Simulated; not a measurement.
# CsH (Fm-3m): bands and what follows from them, part 2 of 2

Aim: the bands of CsH (Fm-3m) near the Fermi level, with what follows from them: effective masses and transport coefficients.

DFT PBE with spin–orbit coupling, plane waves, PAW.

## Step 5: States of the whole zone by energy, transport at constant relaxation time

Input file input.yaml:

```yaml
crystal:
  lattice:
    - [0.0, 3.1880003059, 3.1880003059]
    - [3.1880003059, 0.0, 3.1880003059]
    - [3.1880003059, 3.1880003059, 0.0]
  atoms:
    - { symbol: Cs, position: [0.0, 0.0, 0.0] }
    - { symbol: H, position: [0.5, 0.5, 0.5] }
basis:
  ecutwfc: 420
  ecutrho_ratio: 4
kpoints:
  mp_grid: { grid: [8, 8, 8] }
hamiltonian:
  xc: pbe
scf:
  occupations: { method: gaussian, width: 0.05 }
output:
  forces: true
  stress: true
  eigenvalues: true
  populations: true
  states_by_energy: { minimum_broadening: 0.05 }
magnetization:
  noncollinear: true
  spin_orbit: true
```

Run with:

```console
$ dft run input.yaml --threads 4 --pin off --max-ram 9216MiB --backend cpu --events-out ev --progress --plain --runs-dir out
```

The log of the run:

```text
Warning: RAYON_NUM_THREADS=4 ignored (pool sized by the plan → 4); use --threads N
Engine: dft, x86_64-unknown-linux-gnu
Pseudopotentials: kind: paw_fr
Pseudopotential: Cs, paw_fr, valence charge 9, recommended cutoff 420 eV (normal), Cs.paw#standard-fr
Pseudopotential: H, paw_fr, valence charge 1, recommended cutoff 420 eV (normal), H.paw#standard-fr
Functional definition: PBE
  parameter kappa = 0.804
  parameter beta = 0.06672455060314922
  exchange = pbe_x(kappa = kappa, mu = beta*pi^2/3)
  correlation = pbe_c(beta = beta)
non-collinear run that drives no moment, with spin-orbit: no starting moment large enough to seed its density (crystal.atoms[].spin), no starting occupations that ask for one, no magnetisation constraint and no magnetic field, so the semilocal B_xc is pinned to zero
Crystal: 2 atoms, lattice volume = 64.801 Å³
Basis set: ecut = 420 eV, 1243 PW (Γ), exchange–correlation on 64×64×64 points (8 copies of the dense FFT grid, shifted against one another)
Bands: 18, of which v1, the nominal top of the filled ones, is band 10 counted from 1 (9 counted from 0)
Symmetry: 48 space group operations + 48 with time reversal
Magnetic group: BNS 225.117 (UNI 1619), of the structure as read, at distance tolerance 4.0e-5 Å
k-points: 29 of 512
Projection manifold: j_resolved (fully-relativistic pseudo-atomic orbitals)
Non-local potential: Cs, projectors of the file, l = 0: 3, l = 1: 4, l = 2: 4, l = 3: 4
Non-local potential: H, projectors of the file, l = 0: 2, l = 1: 2
PAW form: soft (Blöchl's): semilocal exchange-correlation on the pseudo side does not see the compensation charge
PAW one-centre angular grid: Cs, 194 points (default); XC on 64 Gauss nodes
PAW one-centre angular grid: H, 110 points (default); XC on 64 Gauss nodes
Initial density: superposition of atomic densities (chi_scale 0.1, normalization cell, long waves kept (reshape's long-wave potential 0.00 eV rms))
Initial wavefunctions: pseudopotential atomic-orbital guess
Functional: x = pbe(κ = 0.804, μ = 0.2195149727645171), c = pbe(β = 0.06672455060314922)
SCF iter   1: F=—  HF=-5691.772749 eV  |F-HF|=—  |Δ(HF+E_count)|=         —  Δρ=3.88e-2  dr2=1.65e0  dr2_m=0.00e0 (ungated)  ethr=3.10e-3  |M|=0.00e0 ∫|m|=0.00e0 μB  |m|>n=0.0e0 m-floor=0.0e0 τ_xc=0.0e0  β_m=0.30  ⟨swp⟩=8.2  Hψ=1647  notcnv=0  defer=4
preconditioner: auto → none  [insulator: Δε(μ)=3.703 eV  Ē_g=11.327 eV  σ=0.050 eV  W_gap=1.00  n_scr=14 (ndim 8)  ℏωp=13.0 eV  f_vac=0.000  D(μ)=0.00/eV (n_scr^D=0)  ε∞_Penn≈2.3]
SCF iter   2: F=—  HF=-5691.301492 eV  |F-HF|=—  |Δ(HF+E_count)|=   4.71e-1  Δρ=1.66e-2  dr2=3.68e-1  dr2_m=0.00e0 (ungated)  ethr=3.10e-3  |M|=0.00e0 ∫|m|=0.00e0 μB  |m|>n=0.0e0 m-floor=0.0e0 τ_xc=0.0e0  β_m=0.43  ⟨swp⟩=2.4  Hψ=495  notcnv=0  defer=84
SCF iter   3: F=—  HF=-5691.202240 eV  |F-HF|=—  |Δ(HF+E_count)|=   9.93e-2  Δρ=4.17e-3  dr2=8.60e-3  dr2_m=0.00e0 (ungated)  ethr=3.10e-3  |M|=0.00e0 ∫|m|=0.00e0 μB  |m|>n=0.0e0 m-floor=0.0e0 τ_xc=0.0e0  β_m=0.68  ⟨swp⟩=2.0  Hψ=481  notcnv=0  defer=84
SCF iter   4: F=—  HF=-5691.210367 eV  |F-HF|=—  |Δ(HF+E_count)|=   8.13e-3  Δρ=6.51e-4  dr2=6.79e-4  dr2_m=0.00e0 (ungated)  ethr=8.60e-5  |M|=0.00e0 ∫|m|=0.00e0 μB  |m|>n=0.0e0 m-floor=0.0e0 τ_xc=0.0e0  β_m=0.80  ⟨swp⟩=2.8  Hψ=565  notcnv=0  defer=84
SCF iter   5: F=—  HF=-5691.210492 eV  |F-HF|=—  |Δ(HF+E_count)|=   1.25e-4  Δρ=5.91e-5  dr2=2.72e-6  dr2_m=0.00e0 (ungated)  ethr=6.79e-6  |M|=0.00e0 ∫|m|=0.00e0 μB  |m|>n=0.0e0 m-floor=0.0e0 τ_xc=0.0e0  β_m=0.75  ⟨swp⟩=2.9  Hψ=373  notcnv=0  defer=84
SCF iter   6: F=—  HF=-5691.210493 eV  |F-HF|=—  |Δ(HF+E_count)|=   1.20e-6  Δρ=1.34e-5  dr2=6.58e-8  dr2_m=0.00e0 (ungated)  ethr=1.00e-9  |M|=0.00e0 ∫|m|=0.00e0 μB  |m|>n=0.0e0 m-floor=0.0e0 τ_xc=0.0e0  β_m=0.87  ⟨swp⟩=12.2  Hψ=1845  notcnv=0
SCF iter   7: F=-5691.210494 eV  HF=-5691.210494 eV  |F-HF|=1.04e-9  |Δ(HF+E_count)|=   2.40e-7  Δρ=1.50e-6  dr2=2.50e-9  dr2_m=0.00e0 (ungated)  ethr=6.58e-10  |M|=0.00e0 ∫|m|=0.00e0 μB  |m|>n=0.0e0 m-floor=0.0e0 τ_xc=0.0e0  ⟨swp⟩=3.0  Hψ=1043  notcnv=0
SCF 1 converged in 7 iterations: F = -5691.210494 eV  dr2 = 2.50e-9
NSCF: frozen V_eff on 8 k-points
SCF converged after 7 iterations
Magnetization: |M| = 0.0000 μB,  M = (+0.0000, +0.0000, +0.0000) μB
Absolute magnetization: 0.0000 μB (∫|m|)
  site 0: m = (+0.0000, +0.0000, +0.0000) μB, |m| = 0.0000 μB  (R = 1.32 Å)
  site 1: m = (+0.0000, +0.0000, +0.0000) μB, |m| = 0.0000 μB  (R = 1.32 Å)
Free energy (F): -5691.210494 eV
Harris-Foulkes:  -5691.210494 eV  (|F-HF|=1.04e-9)
Internal energy: -5691.210494 eV  (E = F + TS)
E sigma→0 (E₀):  -5691.210494 eV
Fermi energy:    4.446047 eV
--- Per-component energies (eV) ---
  E_band       = -60.634572
  E_kinetic    = 155.594961
  E_local      = -265.621725  (includes V_loc(G=0)·N_el)
  E_nonlocal   = 31.329092
  E_hartree    = 88.887236
  E_xc         = -183.441210
  E_vxc        = -138.214809  (∫ρ·V_xc dr)
  E_paw        = -5071.273065  (= ΣΔE_a)
  E_vpaw       = -21.495543  (= ΣTr[D̂ρ^β])
  E_aug_tail   = -0.001096  (compensation charges beyond the density's cutoff)
  E_ewald      = -446.684686
  E_smearing   = -0.000000  (= −TS)
  E_closure    = 0.000000  (closes the sum)
  Σ components = -5691.210494   (vs F -5691.210494, Δ=0.00e0)
--- Forces (eV/Å), atoms counted from 1 ---
  atom   1  Cs     0.00000000     0.00000000     0.00000000
  atom   2  H      0.00000000    -0.00000000     0.00000000
  max |Σ_I F_I| component: 1.25e-30 eV/Å
--- Stress (GPa, compression-positive) ---
        0.256556       0.000000      -0.000000
       -0.000000       0.256556       0.000000
       -0.000000      -0.000000       0.256556
  P = ⅓ Tr σ = 0.2566 GPa (2.566 kbar)
--- Band table (eV; the first three rows and the last of 29) ---
  k-point 0: bands = ["-18.1022", "-18.1022", "-5.7729", "-5.7729", "-4.0703", "-4.0703", "-4.0703", "-4.0703", "1.5912", "1.5912", "8.5020", "8.5020", "8.5020", "8.5020", "8.5640", "8.5640", "9.1741", "9.1741"]
  k-point 1: bands = ["-18.0910", "-18.0910", "-5.8171", "-5.8171", "-4.1790", "-4.1790", "-4.0854", "-4.0854", "1.8262", "1.8262", "8.0127", "8.0127", "8.6036", "8.6036", "8.6586", "8.6586", "8.9962", "8.9962"]
  k-point 2: bands = ["-18.0638", "-18.0638", "-5.9319", "-5.9319", "-4.4032", "-4.4032", "-4.1214", "-4.1214", "2.3886", "2.3886", "6.9329", "6.9329", "8.5165", "8.5165", "8.5861", "8.5861", "9.1844", "9.1844"]
  k-point 28: bands = ["-17.9998", "-17.9998", "-6.1230", "-6.1230", "-4.6175", "-4.6175", "-4.4814", "-4.4814", "2.5649", "2.5649", "7.4549", "7.4549", "7.5858", "7.5858", "8.5078", "8.5078", "11.5921", "11.5921"]
--- Löwdin populations: 2 sites ---
  site symbol       q [e]
     0     Cs      8.3085
     1      H      1.6159
  spilling = 0.007566 (of n_electrons = 10.000000)
```

It took 57 s on 4 threads of AMD EPYC 9R45 (Zen 5), shared host; peak memory 1.1 GiB.

Result: volume 32.401 Å³/atom, pressure 0.26 GPa, mesh gap 2.33 eV.

A script then sums the file of states by energy over Fermi windows, for rigid-band transport at a constant relaxation time τ. Negative carriers are holes, and the chemical potential counts from the run's Fermi level:

```tsv
T (K)	electrons added (10¹⁹ cm⁻³)	chemical potential (eV)	σ/τ xx (10²⁰/Ω m s)	Seebeck xx (μV/K)	Lorenz xx (10⁻⁸ V²/K²)
600	1	1.049	0.00562	-410	1.84
600	-1	-1.006	0.00315	478	1.81
600	10	1.185	0.0556	-219	1.91
600	-10	-1.132	0.031	283	1.85
600	100	1.438	0.507	-73	2.23
600	-100	-1.308	0.271	118	2.06
900	1	0.941	0.00542	-464	1.83
900	-1	-0.871	0.00277	537	1.72
900	10	1.132	0.0537	-270	1.87
900	-10	-1.054	0.0274	341	1.74
900	100	1.423	0.497	-105	2.10
900	-100	-1.274	0.245	163	1.82
```

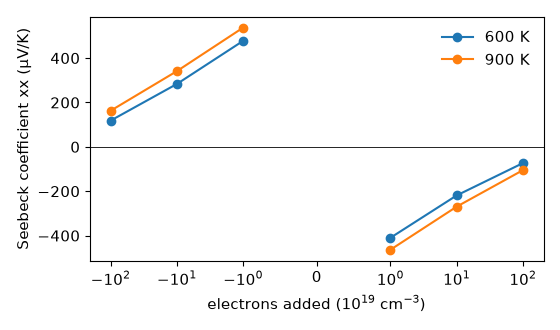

Seebeck coefficient against doping.

## Step 6: Summary of results

What follows sums up all 2 parts.

| quantity | value |
| --- | --- |
| gap | 2.33 eV on the path |
| mass at the valence edge, x y z | 0.72 0.72 0.72 |
| mass at the conduction edge, x y z | 0.46 0.46 0.46 |
| largest S²σ/τ along x | at 900 K with 100 × 10¹⁹ cm⁻³ holes, S = 163 μV/K |

**Reading.** The valence top lies at L and the conduction bottom at L, 2.33 eV higher: a direct gap. It is the Kohn-Sham gap of a semilocal functional; such gaps usually fall short of measured ones. Electrons are lighter than the top holes: the harmonic means over x, y and z are 0.46 and 0.72. Among the cases computed, S²σ/τ along x is largest at 900 K for hole doping of 100 × 10¹⁹ cm⁻³. That is the edge of the range tried, not a located peak. The gap is the Kohn–Sham one, unshifted (where it is too small, thermally excited carriers are overstated).
